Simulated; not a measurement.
# H_i (antibonding, by N) in Al3GaN4 (Pm), charge +1, part 2 of 2

One charge state (+1) of a hydrogen interstitial in Al3GaN4 (Pm), run in a cell of 96 host atoms with 1 H put in.

Plane-wave PAW DFT, PBEsol; relaxation and single points of a defect supercell at fixed charge in a uniform background.

So far: The structure; Geometry, PBEsol.

## (2) Geometry, PBEsol (continued)

Level of this step: plane-wave PAW DFT, PBEsol; relaxation of all atoms of a defect supercell at fixed charge in a uniform background.

Relaxation path:

```csv
step,energy less that of the first step (eV),largest force component (eV/Å)
1,0.0000,4.3013
2,-2.5794,1.6852
3,-2.9205,7.0786
4,-3.5007,0.6889
5,-3.5136,0.0436
6,-3.5144,0.0312
7,-3.5146,0.0100
```

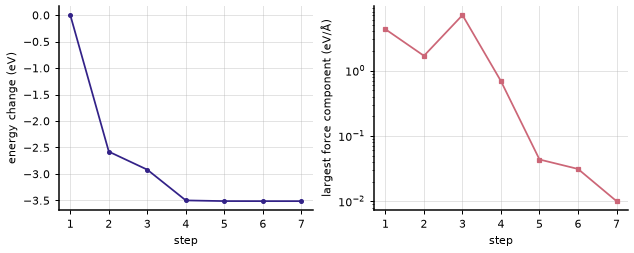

Energy and largest force along the relaxation.

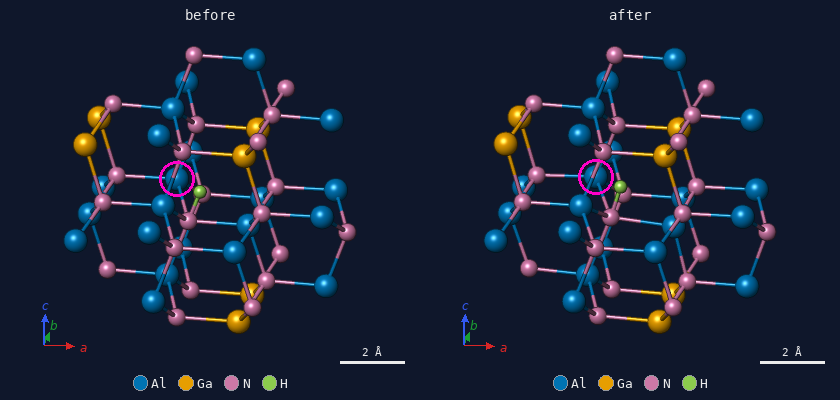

Before and after: the atoms that start within 5 Å of the centre. Al91, which moves most, is ringed if it is among them.

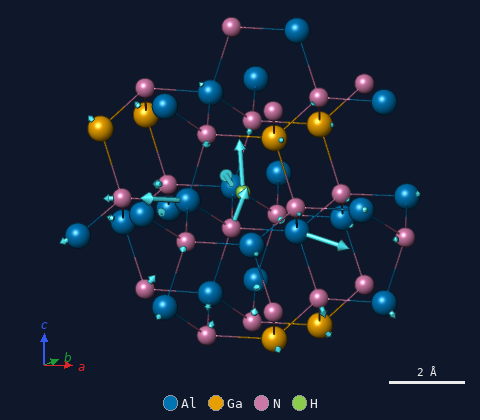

Displacements in the relaxation from the typed sites near the centre, exaggerated, the mean shift taken out; the longest in the cell stands for 0.16 Å.

The atoms that moved most (Å, from the sites as typed, ahead of the random displacement, the mean shift of all atoms taken out):

```csv
atom,dx,dy,dz,length
Al91,-0.081,0.132,0.018,0.156
Al75,-0.081,-0.132,0.018,0.156
Al73,0.150,0.000,-0.039,0.155
H97,-0.011,0.000,0.154,0.154
N78,0.045,0.000,0.113,0.121
N71,0.013,0.000,-0.038,0.040
N32,-0.034,-0.009,-0.002,0.035
N48,-0.034,0.009,-0.002,0.035
```

The largest force component ends at 0.0100 eV/Å, within the tolerance of 0.02 eV/Å. The energy fell by 3.51 eV, counted from the randomly displaced start.

Neighbours of H97 at the end:

```csv
atom,distance (Å)
N78,1.054
Al91,1.990
Al75,1.990
Al73,2.090
N93,2.232
N77,2.232
Al74,2.672
N96,2.723
N80,2.724
Ga92,2.733
Ga76,2.733
```

## (3) Single point on the relaxed structure

The relaxed structure is kept and the sampling changed to a 2×2×2 shifted mesh. This run also reports how far each state near the gap is spread.

The sampling is now a 2×2×2 shifted mesh.

Contents of qp1.point/input.yaml:

```yaml
crystal:
  checkpoint: "../qp1.relax.run"
  host: checkpoint
total_charge: 1
basis:
  ecutwfc: 420
  xc_grid: 2
hamiltonian:
  xc: pbesol
kpoints:
  mp_grid: { grid: [2, 2, 2], shift: [0.5, 0.5, 0.5] }
scf:
  occupations: { method: fermi_dirac, width: 0.01 }
  max_iter: 60
output:
  forces: true
  eigenvalues: true
  charged_corrections:
    epsilon: [4.99, 4.79, 4.8]
    static_epsilon: [9.98, 8.63, 8.67]
    defect_position: [0.594328, 0.5, 0.673673]
  eigenstates: { localisation: true }
  populations: true
  band_densities: [{ bands: [v1, v1] }, { bands: [c1, c1] }]
  write_density: true
  write_potential: true
  volumetric_format: npy
checkpoint:
  read: "../qp1.relax.run"
  write: "../qp1.point.run"
  compress: false
  write_wavefunctions: false
  write_every: 100000
```

On the command line:

```console
> dft run input.yaml --threads 4 --pin off --max-ram 7536MiB --backend cpu --events-out ev --progress --plain --runs-dir out
```

Numbers of over 12 decimals in the logs are rounded to 6 here.

The program printed:

```text
[...]
crystal.checkpoint: the structure is that of <dir>, a `relax` run, at its step 7: its result, under pbesol at a charge of 1 e; 97 atoms read, 0 with a starting moment; crystal.structure_sha256 for this input is
[...]
Crystal: 97 atoms, lattice volume = 1026.364 Å³
Basis set: ecut = 420 eV, 20007 PW (Γ), exchange–correlation on 144×128×150 points (8 copies of the dense FFT grid, shifted against one another)
Bands: 349, of which v1, the nominal top of the filled ones, is band 252 counted from 1 (251 counted from 0)
Symmetry: 1 space group operations
[...]
k-points: 4 of 8 (time reversal used)
[...]
iter 1 solved again at ethr=4.32e-8 eV; its pass at ethr=3.10e-3 eV (dr2=2.18e-4 eV) is discarded
[...]
SCF iter   6: F=-82112.023873 eV  HF=-82112.023873 eV  |F-HF|=2.76e-10  |Δ(HF+E_count)|=   5.92e-9  Δρ=1.83e-7  dr2=3.70e-10  ethr=1.09e-12  ⟨swp⟩=6.0  Hψ=7510  notcnv=0
SCF 1 converged in 6 iterations: F = -82112.023873 eV  dr2 = 3.70e-10
[...]
SCF converged after 6 iterations
Free energy (F): -82112.023873 eV
[...]
Internal energy: -82112.023873 eV  (E = F + TS)
E sigma→0 (E₀):  -82112.023873 eV
Fermi energy:    9.736526 eV
[...]
--- Forces (eV/Å), atoms counted from 1 ---
  atom   1  Al    -0.00024486     0.00213867     0.00145376
  atom   2  Al    -0.00106841    -0.00058347     0.00127126
  [... 70 atoms left out ...]
  atom  73  Al    -0.00224809     0.00257079     0.00056822
  [... 1 atom left out ...]
  atom  75  Al     0.00179521    -0.00406512    -0.00068966
  [... 1 atom left out ...]
  atom  77  N      0.00300486     0.00227506    -0.00157620
  atom  78  N     -0.00555854     0.00101564     0.01134360
  [... 1 atom left out ...]
  atom  80  N      0.00061278     0.00131678     0.00049304
  [... 10 atoms left out ...]
  atom  91  Al     0.00208263     0.00156909    -0.00035013
  atom  92  Ga    -0.00085127     0.00872535    -0.00403904
  atom  93  N      0.00017885    -0.00180012    -0.00059678
  [... 2 atoms left out ...]
  atom  96  N      0.00178894     0.00037440     0.00074249
  atom  97  H      0.00262525     0.00070745     0.00449849
  max |Σ_I F_I| component: 6.22e-5 eV/Å
[...]
F Makov-Payne    = n/a  (the rows are of the electrons' constant alone; dft place-levels tells what screens the charge)
[...]
--- Band table (eV) ---
[...]
[... further k-points left out ...]
--- Löwdin populations: 97 sites ---
  site symbol       q [e]
     0     Al      1.9076
     1     Al      1.9032
  [... 70 atoms left out ...]
    72     Al      1.9023
  [... 1 atom left out ...]
    74     Al      1.9029
  [... 1 atom left out ...]
    76      N      5.9307
    77      N      5.8946
  [... 1 atom left out ...]
    79      N      5.9361
  [... 10 atoms left out ...]
    90     Al      1.9030
    91     Ga     12.2809
    92      N      5.9306
  [... 2 atoms left out ...]
    95      N      5.9361
    96      H      0.6965
  spilling = 0.005453 (of n_electrons = 504.000000)
--- Band densities, each state counted as filled ---
  window                                       electrons  max residual (eV)  cut levels
  bands: [v1, v1]                               2.000000             2.1e-9           0
  bands: [c1, c1]                               2.000000             4.9e-6           0
```

The job ended after 2.4 min (4 threads of Arm Neoverse V1, shared host; peak memory 5.8 GiB).

The column dr2 measures how far the density is from self-consistency, as an energy; F and HF (Harris–Foulkes) agree once it is small.

Under PBEsol at a 2×2×2 shifted mesh the largest force component on this structure is 0.01 eV/Å.

States next to the filling edge at the first k-point, on the run's own zero (eigenstates.tsv). The participation number counts the atoms that a state is spread over, of 97; bands count from 0.

```csv
spin,band,energy (eV),occupation,participation,largest share on,share
both,246,7.301,2.00,53.5,N47,0.04
both,247,7.322,2.00,47.8,N31,0.04
both,248,7.355,2.00,41.9,N95,0.05
both,249,7.371,2.00,57.1,N87,0.03
both,250,7.543,2.00,57.3,N15,0.03
both,251,7.561,2.00,53.6,N47,0.03
both,252,11.899,0.00,82.7,H97,0.03
both,253,12.380,0.00,83.1,Al66,0.03
both,254,12.547,0.00,36.7,H97,0.11
both,255,12.745,0.00,80.1,Al91,0.03
both,256,12.824,0.00,78.2,Al75,0.03
```

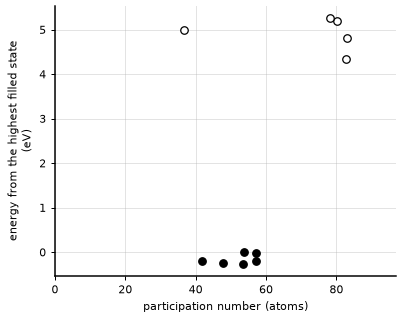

States next to the filling edge at the first k-point: energy against spread. Filled marks are occupied, open marks empty.

Under PBEsol at the first k-point of a 2×2×2 shifted mesh, the highest filled state is spread over 54 of 97 atoms, and the lowest empty one, 4.34 eV above it, is spread over 83 of 97 atoms.

Löwdin populations of the atoms near the centre, and their excess over far atoms of the same element, which can also hold differences between inequivalent host sites (the log counts sites from 0):

```csv
atom,distance from the centre (Å),electrons,excess
H97,0.16,0.696,-
N78,0.91,5.895,-0.047
Al91,1.99,1.903,-0.007
Al75,1.99,1.903,-0.007
Al73,1.99,1.902,-0.007
N93,2.34,5.931,-0.011
N77,2.35,5.931,-0.011
N96,2.70,5.936,-0.005
```

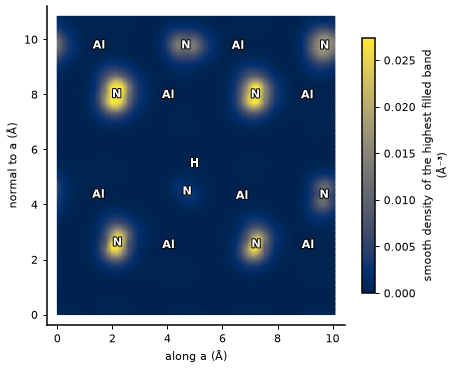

Smooth density of the highest filled band in the ac plane at fractional y = 0.500, through the centre, with atoms of Al and N and H within 0.45 Å of it.

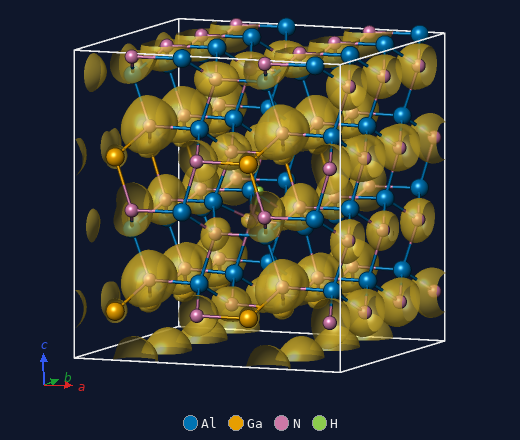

Surface of smooth density of the highest filled band = 0.0037 Å⁻³, which holds about 70 % of the integral of its size.

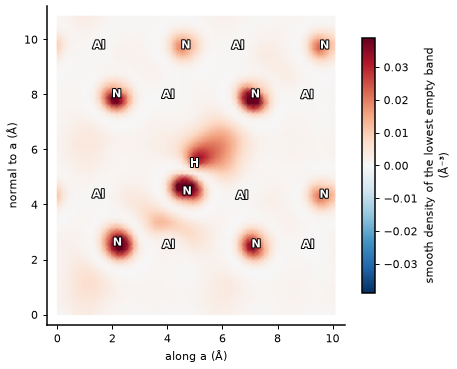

Smooth density of the lowest empty band in the ac plane at fractional y = 0.500, through the centre, with atoms of Al and N and H within 0.45 Å of it.

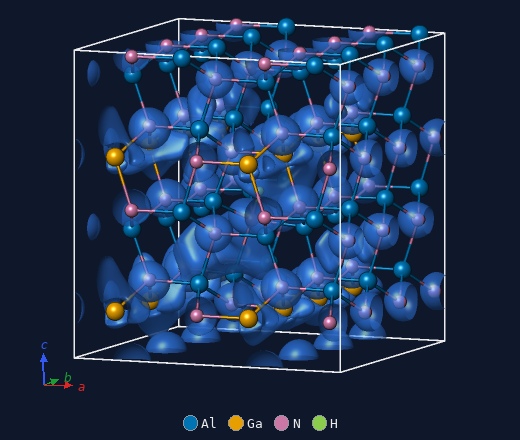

Surfaces of smooth density of the lowest empty band = ±0.0033 Å⁻³, which hold about 50 % of the integral of its size. The two colours are the two signs.

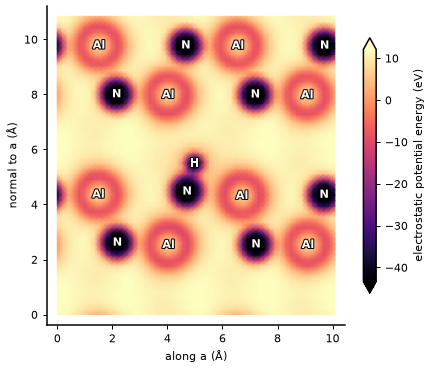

Electrostatic potential energy in the ac plane at fractional y = 0.500, through the centre, with atoms of Al and N and H within 0.45 Å of it. With pseudopotentials it is smooth inside the atoms' cores, unlike the true potential.

From the caveats of place-levels on the PBEsol run of this state at a 2×2×2 shifted mesh, each cut to its opening words:

- charge +1: it parts from the run at its places by a charge that spreads by about 3.9 Å along one vector (1.9 Å or more is wide), by its potential at epsilon [4.99, 4.79, [...]

## (4) Results

| Item | Value |
| --- | --- |
| charge | +1 |
| total moment | none, the run has no spin polarisation |
| energy gained in the first finished relaxation of this state as set up | 3.51 eV, from the start as set up |
| largest displacement from the places given at the start | 0.16 Å |
| neighbours of H97 | N 1.05, Al 1.99, Al 1.99, Al 2.09, N 2.23, N 2.23 Å |
| highest filled state at the first k-point | spread over 54 of 97 atoms |
| lowest empty state at the first k-point | 4.34 eV above it, spread over 83 of 97 atoms |

What this shows: At charge +1 the cell relaxes by 3.51 eV from its start (a figure that depends in part on that start) in its first finished relaxation; after the last one (PBEsol) atoms stand up to 0.16 Å from the places given at the start; at the first k-point the highest filled state is spread over 54 of 97 atoms and the lowest empty one lies 4.34 eV above it. place-levels (PBEsol) holds charge +1 at 0 μB, and puts (+1/0) at 2.95 eV (no change of the lowest state) above the valence top, with a gap of 3.48 eV. The energy fell by 3.515 eV from the randomly displaced start; against the sites as typed, Al91 ends farthest off, by 0.16 Å, once the mean shift is taken out. Against a neutral run at the same places, place-levels reads the difference in charge as wide (3.89 Å where it is widest against the cell, wide from 1.88 Å); the carrier so read can be that of either run. Limits: PBEsol makes the gap too small and tends to spread out bound carriers.

[Logs are printed without paths, hosts, clocks, repeated set-up lines and the standing remarks that a program may print on its own settings, such as how far it seeks lower states.]

[Hosts, paths, dates, database ids (printed as entryN), source tags and the programs' standing remarks are cut or masked in the printed files.]

[A defect's name tells the site on which it was built; relaxed atoms can leave that site.]

[For some hosts the program warned that the k-mesh of the response run may be too coarse for force constants and the static dielectric constant; such warnings are not shown here.]
